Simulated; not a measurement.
# The interstitial Mg_i (void) in LiF (Fm-3m) at charge 0, part 2 of 2

How does the lattice of LiF (Fm-3m) respond to Mg_i (void) at charge 0, and which states lie at the filling edge? The model is a cell of 54 host atoms with 1 Mg put in.

Plane-wave PAW DFT, PBEsol; relaxation and single points of a defect supercell.

So far: Set-up; Relaxing the atoms, PBEsol.

## Step 3: Single point

Level of this step: plane-wave PAW DFT, PBEsol; single point of a neutral defect supercell on the structure relaxed with PBEsol; PAW set soft_1.

Defect states can disperse in a cell of this size, so the energy is taken again at a 2×2×2 shifted mesh, on the relaxed structure. This run also reports how far each state near the gap is spread.

The sampling is now a 2×2×2 shifted mesh.

File q0.point/input.yaml:

```yaml
crystal:
  checkpoint: "../q0.relax.run"
  host: checkpoint
basis:
  ecutwfc: 420
  xc_grid: 2
hamiltonian:
  xc: pbesol
  pseudopotentials: { kind: paw, paw: { folder: soft_1 }, xc_functional: pbe }
kpoints:
  mp_grid: { grid: [2, 2, 2], shift: [0.5, 0.5, 0.5] }
scf:
  occupations: { method: fermi_dirac, width: 0.01 }
  max_iter: 60
output:
  forces: true
  eigenvalues: true
  charged_corrections:
    epsilon: 2.09
    static_epsilon: 9.46
    defect_position: [0.083333, 0.75, 0.75]
  eigenstates: { localisation: true }
  populations: true
  band_densities: [{ bands: [v1, v1] }, { bands: [c1, c1] }]
  write_density: true
  write_potential: true
  volumetric_format: npy
  elf: true
checkpoint:
  read: "../q0.relax.run"
  write: "../q0.point.run"
  compress: false
  write_wavefunctions: false
  write_every: 100000
```

On the command line:

```
$ dft run input.yaml --threads 4 --pin off --max-ram 7536MiB --backend cpu --events-out ev --progress --plain --runs-dir out
```

Numbers of over 12 decimals in the logs are rounded to 6 here.

The program printed:

```text
[...]
crystal.checkpoint: the structure is that of <dir>, a `relax` run, at its step 19: its result, under pbesol at a charge of 0 e; 55 atoms read, 0 with a starting moment; crystal.structure_sha256 for this input is
[...]
Crystal: 55 atoms, lattice volume = 434.138 Å³
Basis set: ecut = 420 eV, 8441 PW (Γ), exchange–correlation on 120×120×120 points (8 copies of the dense FFT grid, shifted against one another)
Bands: 195, of which v1, the nominal top of the filled ones, is band 140 counted from 1 (139 counted from 0)
Symmetry: 1 space group operations
[...]
k-points: 4 of 8 (time reversal used)
[...]
Stability of the state it starts from, as read at its close in the unpolarized treatment: not read negative (Ritz values of 1 − χ₀K, real part plus size of imaginary part, from 1.1 to 1.7, by its mixing steps under no symmetry)
[...]
iter 1 solved again at ethr=2.35e-6 eV; its pass at ethr=3.10e-3 eV (dr2=6.58e-3 eV) is discarded
[...]
SCF iter   7: F=-29081.315656 eV  HF=-29081.315656 eV  |F-HF|=2.00e-9  |Δ(HF+E_count)|=   2.37e-8  Δρ=1.40e-6  dr2=1.05e-8  ethr=3.57e-11  ⟨swp⟩=15.0  Hψ=5882  notcnv=0
SCF 1 converged in 7 iterations: F = -29081.315656 eV  dr2 = 1.05e-8
[...]
SCF converged after 7 iterations
Free energy (F): -29081.315656 eV
[...]
Internal energy: -29081.315656 eV  (E = F + TS)
E sigma→0 (E₀):  -29081.315656 eV
Fermi energy:    9.780676 eV
[...]
--- Forces (eV/Å), atoms counted from 1 ---
  atom   1  Li     0.01426835     0.00030338     0.00050818
  atom   2  F      0.00268857     0.00277940     0.00318931
  atom   3  Li     0.00636017     0.02360656    -0.02736527
  [... 1 atom left out ...]
  atom   5  Li    -0.00527842    -0.00741052    -0.00641016
  [... 6 atoms left out ...]
  atom  12  F     -0.00360577     0.05598155    -0.00796682
  atom  13  Li    -0.00531304    -0.00658172    -0.00768824
  [... 2 atoms left out ...]
  atom  16  F     -0.00385317    -0.00788594     0.05557274
  [... 1 atom left out ...]
  atom  18  F      0.01568025     0.01734910     0.01674072
  [... 14 atoms left out ...]
  atom  33  Li     0.02420757     0.00919462    -0.02545713
  [... 1 atom left out ...]
  atom  35  Li    -0.00475966    -0.00642182    -0.00607023
  [... 18 atoms left out ...]
  atom  54  F      0.06027782    -0.00130726    -0.00094089
  atom  55  Mg    -0.02560815    -0.02731639    -0.02714651
  max |Σ_I F_I| component: 6.13e-5 eV/Å
--- Band table (eV) ---
[...]
[... further k-points left out ...]
--- Löwdin populations: 55 sites ---
  site symbol       q [e]
     0     Li      2.2212
     1      F      7.7225
     2     Li      2.2614
  [... 1 atom left out ...]
     4     Li      2.2398
  [... 6 atoms left out ...]
    11      F      7.7454
    12     Li      2.2398
  [... 2 atoms left out ...]
    15      F      7.7454
  [... 1 atom left out ...]
    17      F      7.7214
  [... 14 atoms left out ...]
    32     Li      2.2608
  [... 1 atom left out ...]
    34     Li      2.2396
  [... 18 atoms left out ...]
    53      F      7.7454
    54     Mg      9.1208
  spilling = 0.006341 (of n_electrons = 280.000000)
--- Band densities, each state counted as filled ---
  window                                       electrons  max residual (eV)  cut levels
  bands: [v1, v1]                               2.000000             2.1e-9           0
  bands: [c1, c1]                               2.000000             1.7e-4           0
```

Wall time 21 s (4 threads of Arm Neoverse V2, shared host); peak memory 1.8 GiB.

Under PBEsol at a 2×2×2 shifted mesh the largest force component on this structure is 0.07 eV/Å.

From eigenstates.tsv, first k-point; energies on the run's zero. The participation number counts the atoms that a state is spread over, of 55; bands count from 0.

```
spin  band  energy (eV)  occupation  participation  largest share on  share
both   134        1.335        2.00           14.4               F10   0.15
both   135        1.337        2.00           14.3               F52   0.14
both   136        1.379        2.00           12.5               F10   0.15
both   137        1.397        2.00           16.4               F10   0.15
both   138        1.399        2.00           14.3               F52   0.15
both   139        8.604        2.00            8.9              Mg55   0.29
both   140       11.072        0.00           49.5               F20   0.04
both   141       11.106        0.00           17.6              Mg55   0.15
both   142       11.115        0.00           17.7              Mg55   0.15
both   143       11.696        0.00           41.9              Mg55   0.07
both   144       12.016        0.00           41.5               F46   0.07
```

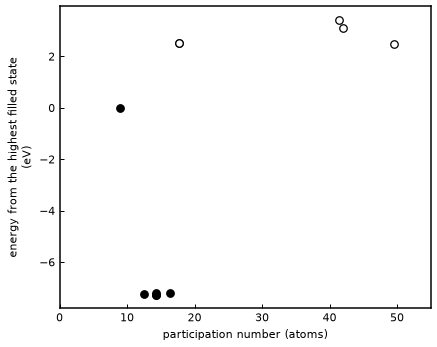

States next to the filling edge at the first k-point: energy against spread. Filled marks are occupied, open marks empty.

Under PBEsol at the first k-point of a 2×2×2 shifted mesh, the highest filled state is spread over 9 of 55 atoms, and the lowest empty one, 2.47 eV above it, is spread over 50 of 55 atoms.

Löwdin populations of the atoms near the centre, and their excess over far atoms of the same element, which can also hold differences between inequivalent host sites (the log counts sites from 0):

```
atom  distance from the centre (Å)  electrons  excess
Mg55                          1.07      9.121       -
 F16                          1.77      7.745   0.022
 F12                          1.79      7.745   0.022
 F54                          1.79      7.745   0.022
 F18                          1.85      7.721  -0.002
Li35                          1.91      2.240   0.017
 Li5                          1.91      2.240   0.017
Li13                          1.92      2.240   0.017
```

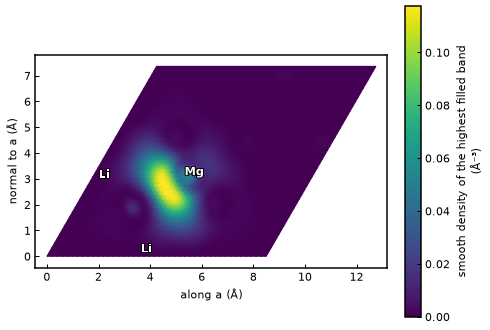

Smooth density of the highest filled band in the ab plane at fractional z = 0.750, through the centre, with atoms of Li and Mg within 0.45 Å of it.

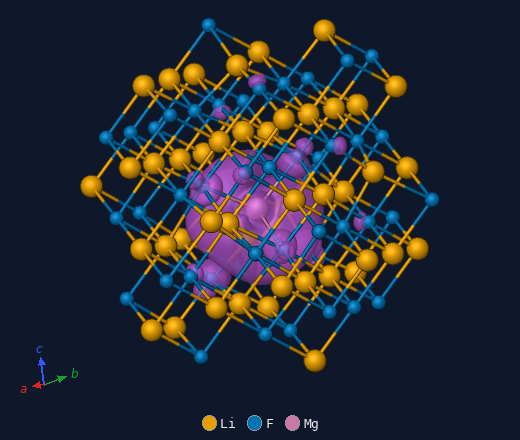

Surface of smooth density of the highest filled band = 0.021 Å⁻³, which holds about 70 % of the integral of its size. Atoms within 5.5 Å of the centre are drawn.

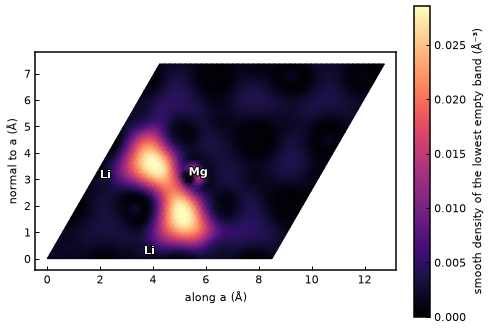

Smooth density of the lowest empty band in the ab plane at fractional z = 0.750, through the centre, with atoms of Li and Mg within 0.45 Å of it.

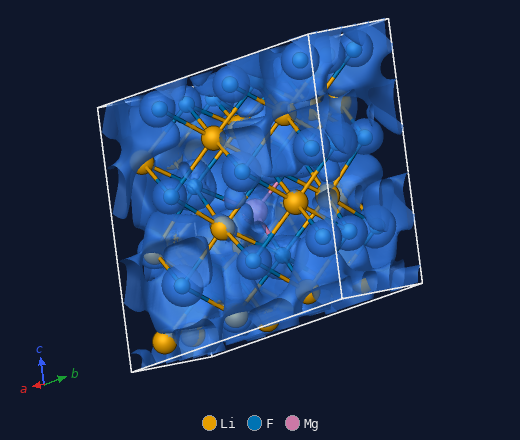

Surface of smooth density of the lowest empty band = 0.0037 Å⁻³, which holds about 70 % of the integral of its size. Bonds to atoms that aren't drawn are left out.

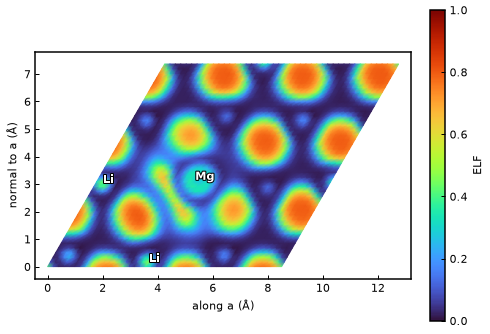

ELF in the ab plane at fractional z = 0.750, through the centre, with atoms of Li and Mg within 0.45 Å of it. It is the smooth field of the valence electrons, not physical close to the nuclei.

From the caveats of place-levels on the PBEsol run of this state at a 2×2×2 shifted mesh, each cut to its opening words:

- charge 0: its alignment with the host at atomic sites is doubtful: the mean over the far sites moves by -0.1303 eV from their farther parts to their nearer, more than [...]

## Step 4: Outcome

| Item | Value |
| --- | --- |
| charge | 0 |
| total moment | none, the run has no spin polarisation |
| energy gained in the first finished relaxation of this state as set up | 9.89 eV, from the start as set up |
| largest displacement from the places given at the start | 1.59 Å |
| neighbours of Mg55 | F 1.95, F 1.95, F 1.95, Li 2.26, Li 2.53, Li 2.53, Li 2.53 Å |
| highest filled state at the first k-point | spread over 9 of 55 atoms |
| lowest empty state at the first k-point | 2.47 eV above it, spread over 50 of 55 atoms |

**Reading.** At charge 0 the cell relaxes by 9.89 eV from its start (a figure that depends in part on that start) in its first finished relaxation; after the last one (PBEsol) atoms stand up to 1.59 Å from the places given at the start; at the first k-point the highest filled state is spread over 9 of 55 atoms and the lowest empty one lies 2.47 eV above it. place-levels (PBEsol) holds charge 0 at 0 μB, and puts (+1/0) at 7.48 eV above the valence top, with a gap of 9.06 eV. The energy fell by 9.887 eV from the randomly displaced start; against the sites as typed, Li17 ends farthest off, by 1.59 Å, once the mean shift is taken out. Mg55 ends 1.07 Å from where it was put, so the defect's name tells the start alone. Limits: the images are only 8.5 Å apart; PBEsol makes the gap too small and tends to spread out bound carriers.

[Logs are printed without paths, hosts, clocks, repeated set-up lines and the standing remarks that a program may print on its own settings, such as how far it seeks lower states.]

[Hosts, paths, dates, database ids (printed as entryN), source tags and the programs' standing remarks are cut or masked in the printed files.]

[A defect's name tells the site on which it was built; relaxed atoms can leave that site.]

[For some hosts the program warned that the k-mesh of the response run may be too coarse for force constants and the static dielectric constant; such warnings are not shown here.]
